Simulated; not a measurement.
# CH4ClOSi radical: single points with varied inputs, part 2 of 2

Gaussian basis; the settings change from run to run.

### 7 r2SCANh/6-31G*

Options: multiplicity 4, coordinates scaled by 1.12, a grid of angular degree 11, D3(BJ) with three-body dispersion, high accuracy.

in.yaml

```yaml
crystal:
  periodic: [false, false, false]
  atoms:
    - {symbol: C, position_ang: [-1.227408, 0.756238, -0.104590]}
    - {symbol: Si, position_ang: [0.680601, 0.009474, -0.208062]}
    - {symbol: O, position_ang: [1.141463, -0.953581, 1.280697]}
    - {symbol: Cl, position_ang: [0.790675, -1.297134, -2.107736]}
    - {symbol: H, position_ang: [-1.996942, 0.732276, -1.044501]}
    - {symbol: H, position_ang: [-1.649311, 1.296785, 0.900796]}
    - {symbol: H, position_ang: [1.845652, 1.176569, -0.333232]}
    - {symbol: H, position_ang: [0.518535, -1.784469, 1.554021]}
basis:
  gaussian: {orbitals: "6-31G*", final_grid: {core_spheres: 5, valence_spheres: 4, degree: 11}}
magnetization: {spin_polarized: true, initial_magnetization: 3}
hamiltonian: {xc: {name: r2SCANh}, dispersion: d3bjatm}
accuracy: high
output: {forces: true}
```

On the command line:

```
dft run in.yaml --threads 4 --pin off --events-out ev --progress --plain --max-ram 10444MiB
```

The log of the run, cut to the lines that bear on the results:

```text
Functional definition: r2SCANh
  name "r2SCANh"
  cite "Bursch, Neugebauer, Ehlert & Grimme, J. Chem. Phys. 156, 134105 (2022) doi:10.1063/5.0086040"
  cite "Furness, Kaplan, Ning, Perdew & Sun, J. Phys. Chem. Lett. 11, 8208 (2020) doi:10.1021/acs.jpclett.0c02405"
  cite "Furness, Kaplan, Ning, Perdew & Sun, J. Phys. Chem. Lett. 11, 9248 (2020) doi:10.1021/acs.jpclett.0c03077"
  parent r2scan
[...]
1625 factors; integrals over basis functions are off by at most 6.8e-9 eV
[...]
mean field -23538.38513511 eV, -865.0196988247 hartree, gradient 4.2e-8 eV, S^2 3.769820; 9 other end points of the search recorded, 0 dependent functions left out
[...]
reference -23538.38513687 eV, -865.0196988893 hartree; 26, 23 occupied and 50, 53 virtual orbitals, 1625 factors
Total energy: -23538.43373972 eV, -865.0214850112 hartree
Atom 0 at    -1.227408     0.756238    -0.104590 Å, force    -2.474725     1.515938     0.828597 eV/Å
Atom 1 at     0.680601     0.009474    -0.208062 Å, force     0.329945    -0.474876     2.065448 eV/Å
Atom 2 at     1.141463    -0.953581     1.280697 Å, force    -2.491428    -1.050984     0.232294 eV/Å
Atom 3 at     0.790675    -1.297134    -2.107736 Å, force     0.178329    -1.353999    -2.271847 eV/Å
Atom 4 at    -1.996942     0.732276    -1.044501 Å, force     2.237866    -0.060713     2.303075 eV/Å
Atom 5 at    -1.649311     1.296785     0.900796 Å, force     0.955444    -1.149669    -2.409506 eV/Å
Atom 6 at     1.845652     1.176569    -0.333232 Å, force    -0.807194    -0.294647     0.595802 eV/Å
Atom 7 at     0.518535    -1.784469     1.554021 Å, force     2.071764     2.868950    -1.343864 eV/Å
Dipole moment:    -0.451382     0.094207     0.282047 e Å
```

Wall time 3.8 s (4 threads of INTEL XEON PLATINUM 8581C at 2.30GHz, shared host); peak memory 0.34 GiB.

Largest force 3.785 eV/Å, dipole 2.60 D, ⟨S²⟩ 3.770.

### 8 RPA/pcseg-2

Set apart from the defaults: relativity set to none.

in.yaml

```yaml
crystal:
  periodic: [false, false, false]
  atoms:
    - {symbol: C, position_ang: [-1.095900, 0.675213, -0.093384]}
    - {symbol: Si, position_ang: [0.607679, 0.008459, -0.185770]}
    - {symbol: O, position_ang: [1.019163, -0.851411, 1.143479]}
    - {symbol: Cl, position_ang: [0.705960, -1.158156, -1.881907]}
    - {symbol: H, position_ang: [-1.782984, 0.653818, -0.932590]}
    - {symbol: H, position_ang: [-1.472600, 1.157844, 0.804282]}
    - {symbol: H, position_ang: [1.647903, 1.050508, -0.297529]}
    - {symbol: H, position_ang: [0.462978, -1.593276, 1.387519]}
basis:
  gaussian: {orbitals: pcseg-2}
magnetization: {spin_polarized: true, initial_magnetization: 1}
hamiltonian: {xc: {name: HSE06}, pseudopotentials: {relativity: none}}
correlation: {method: rpa}
```

Launched as before.

The log of the run, cut to the lines that bear on the results:

```text
Functional definition: HSE06
  name "HSE06"
  cite "Heyd, Scuseria & Ernzerhof, J. Chem. Phys. 118, 8207 (2003) doi:10.1063/1.1564060"
  cite "Krukau, Vydrov, Izmaylov & Scuseria, J. Chem. Phys. 125, 224106 (2006) doi:10.1063/1.2404663"
  cite "Heyd & Scuseria, J. Chem. Phys. 120, 7274 (2004) doi:10.1063/1.1668634"
  cite "Ernzerhof & Perdew, J. Chem. Phys. 109, 3313 (1998) doi:10.1063/1.476928"
  cite "Perdew, Burke & Ernzerhof, Phys. Rev. Lett. 77, 3865 (1996) doi:10.1103/PhysRevLett.77.3865"
  parent pbe
[...]
  # The whole range is PBE's own exchange, as in plane waves. The composition of these papers is wPBEh.
[...]
1113 factors; integrals over basis functions are off by at most 1.1e-3 eV
78 factors; integrals over basis functions are off by at most 4.0e-7 eV
[...]
mean field -23541.66389061 eV, -865.1401908670 hartree, gradient 4.6e-6 eV, S^2 0.754107; 0 other end points of the search recorded, 0 dependent functions left out
12 core orbitals not correlated: weight in the atoms' cores, before any rotation towards them, 1.000 or more for the frozen orbitals, at most 0.000 for the correlated occupied ones
reference -23500.10143639 eV, -863.6127988464 hartree; 13, 12 occupied and 159, 160 virtual orbitals, 1113 factors
Total energy: -23528.26163486 eV, -864.6476670527 hartree
```

It took 3.1 s on 4 threads of INTEL XEON PLATINUM 8581C at 2.30GHz, shared host; peak memory 0.53 GiB.

⟨S²⟩ 0.754.

### 9 RPBE/def2-mTZVP

Options: restricted open-shell orbitals, D4 dispersion.

in.yaml, as its differences from that of step 8:

```diff
@@ -12,5 +12,5 @@
 basis:
-  gaussian: {orbitals: pcseg-2}
-magnetization: {spin_polarized: true, initial_magnetization: 1}
-hamiltonian: {xc: {name: HSE06}, pseudopotentials: {relativity: none}}
-correlation: {method: rpa}
+  gaussian: {orbitals: def2-mTZVP}
+magnetization: {spin_polarized: false, initial_magnetization: 1}
+hamiltonian: {xc: {name: RPBE}, dispersion: d4}
+output: {forces: true}
```

Same command.

The log of the run, cut to the lines that bear on the results:

```text
Functional definition: RPBE
  name "RPBE"
  cite "Hammer, Hansen & Nørskov, Phys. Rev. B 59, 7413 (1999) doi:10.1103/PhysRevB.59.7413"
  cite "Perdew, Burke & Ernzerhof, Phys. Rev. Lett. 77, 3865 (1996) doi:10.1103/PhysRevLett.77.3865"
[...]
955 factors; their error is unknown
[...]
mean field -23549.82676426 eV, -865.4401709407 hartree, gradient 8.5e-6 eV, S^2 0.750000; 0 other end points of the search recorded, 0 dependent functions left out
[...]
reference -23549.82680383 eV, -865.4401723947 hartree; 25, 24 occupied and 74, 75 virtual orbitals, 955 factors
Total energy: -23550.42756456 eV, -865.4622499444 hartree
Atom 0 at    -1.095900     0.675213    -0.093384 Å, force    -0.084449     0.032723    -0.017098 eV/Å
Atom 1 at     0.607679     0.008459    -0.185770 Å, force    -0.125014     0.523878    -0.298195 eV/Å
Atom 2 at     1.019163    -0.851411     1.143479 Å, force     0.716611     0.054233     0.641425 eV/Å
Atom 3 at     0.705960    -1.158156    -1.881907 Å, force     0.033321    -0.349450    -0.541057 eV/Å
Atom 4 at    -1.782984     0.653818    -0.932590 Å, force    -0.188745     0.005735    -0.180244 eV/Å
Atom 5 at    -1.472600     1.157844     0.804282 Å, force    -0.106639     0.116467     0.204310 eV/Å
Atom 6 at     1.647903     1.050508    -0.297529 Å, force     0.186871     0.168045     0.004210 eV/Å
Atom 7 at     0.462978    -1.593276     1.387519 Å, force    -0.431956    -0.551631     0.186649 eV/Å
Dipole moment:    -0.359695     0.058287     0.245548 e Å
```

Wall time 1.6 s (4 threads of INTEL XEON PLATINUM 8581C at 2.30GHz, shared host).

Largest force 0.963 eV/Å, dipole 2.11 D.

### 10 RPA/6-31G*

Options: charge -1, multiplicity 1.

in.yaml, as its differences from that of step 9:

```diff
@@ -12,5 +12,5 @@
 basis:
-  gaussian: {orbitals: def2-mTZVP}
-magnetization: {spin_polarized: false, initial_magnetization: 1}
-hamiltonian: {xc: {name: RPBE}, dispersion: d4}
-output: {forces: true}
+  gaussian: {orbitals: "6-31G*"}
+total_charge: -1
+hamiltonian: {xc: {name: HSE06}}
+correlation: {method: rpa}
```

Same command.

The log of the run, cut to the lines that bear on the results:

```text
Functional definition: HSE06
  name "HSE06"
  cite "Heyd, Scuseria & Ernzerhof, J. Chem. Phys. 118, 8207 (2003) doi:10.1063/1.1564060"
  cite "Krukau, Vydrov, Izmaylov & Scuseria, J. Chem. Phys. 125, 224106 (2006) doi:10.1063/1.2404663"
  cite "Heyd & Scuseria, J. Chem. Phys. 120, 7274 (2004) doi:10.1063/1.1668634"
  cite "Ernzerhof & Perdew, J. Chem. Phys. 109, 3313 (1998) doi:10.1063/1.476928"
  cite "Perdew, Burke & Ernzerhof, Phys. Rev. Lett. 77, 3865 (1996) doi:10.1103/PhysRevLett.77.3865"
  parent pbe
[...]
  # The whole range is PBE's own exchange, as in plane waves. The composition of these papers is wPBEh.
[...]
724 factors; integrals over basis functions are off by at most 9.3e-4 eV
97 factors; integrals over basis functions are off by at most 2.6e-7 eV
[...]
mean field -23538.49598085 eV, -865.0237723306 hartree, gradient 4.9e-6 eV, S^2 0.000000; 0 other end points of the search recorded, 0 dependent functions left out
12 core orbitals not correlated: weight in the atoms' cores, before any rotation towards them, 1.000 or more for the frozen orbitals, at most 0.000 for the correlated occupied ones
reference -23496.21165009 eV, -863.4698518364 hartree; 13, 13 occupied and 51, 51 virtual orbitals, 724 factors
Total energy: -23517.25925772 eV, -864.2433371502 hartree
```

Run time: 0.85 s. Hardware: 4 threads of INTEL XEON PLATINUM 8581C at 2.30GHz, shared host.

### 11 The runs in one table

```
                level  charge  multiplicity  geometry  functions  energy (eV)    time
    LC-wPBE/6-31++G**       0             2    shaken        108   -23539.322   1.4 s
rPW86-PBE/aug-pcseg-2       0             2   relaxed        284   -23578.279     7 s
      r2SCAN0/cc-pVTZ       0             4    scaled        184   -23541.435    20 s
  PBEsol/ANO-RCC-VTZP       0             2   relaxed        184   -23552.265     3 s
          RPA/cc-pVTZ       1             1   relaxed        184   -23519.423   4.3 s
       r2SCANh/6-31G*       0             4    scaled         76   -23538.434   3.8 s
          RPA/pcseg-2       0             2   relaxed        184   -23528.262   3.1 s
      RPBE/def2-mTZVP       0             2   relaxed         99   -23550.428   1.6 s
           RPA/6-31G*      -1             1   relaxed         76   -23517.259  0.85 s
```

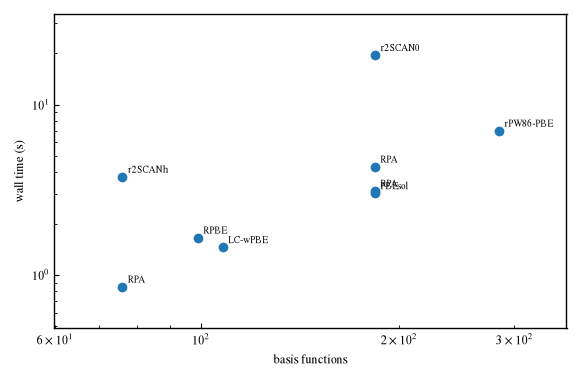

Wall time against the number of basis functions (shared host).

### 12 Results

This closing draws on all 2 parts.

| quantity | value |
| --- | --- |
| runs | 9 |
| quickest | RPA/6-31G*, 0.85 s |
| slowest | r2SCAN0/cc-pVTZ, 20 s |
| spread of total energies, same state and geometry | 50.0 eV |
| dipole, same state and geometry | 2.08 to 2.11 D |

**Reading.** r2SCAN0/cc-pVTZ took 23 times as long as RPA/6-31G*. The jobs differ in tasks and options as well as level. The totals spread over 50 eV; they can't be compared across methods or bases. Some of these runs are scalar-relativistic and others not, which shifts the totals of all-electron atoms past neon by eV; core potentials, where a basis has them, take the core out of the total altogether. At the PBE0-D4/def2-TZVP geometry and in the same state, runs without warnings or point charges leave forces up to 0.96 eV/Å (RPBE/def2-mTZVP), against 12.0 eV/Å where the atoms were moved.

Hardware for the timed runs behind this: 4 threads of Intel Xeon Platinum 8581C. The machines were shared with other jobs. The program was a development build.
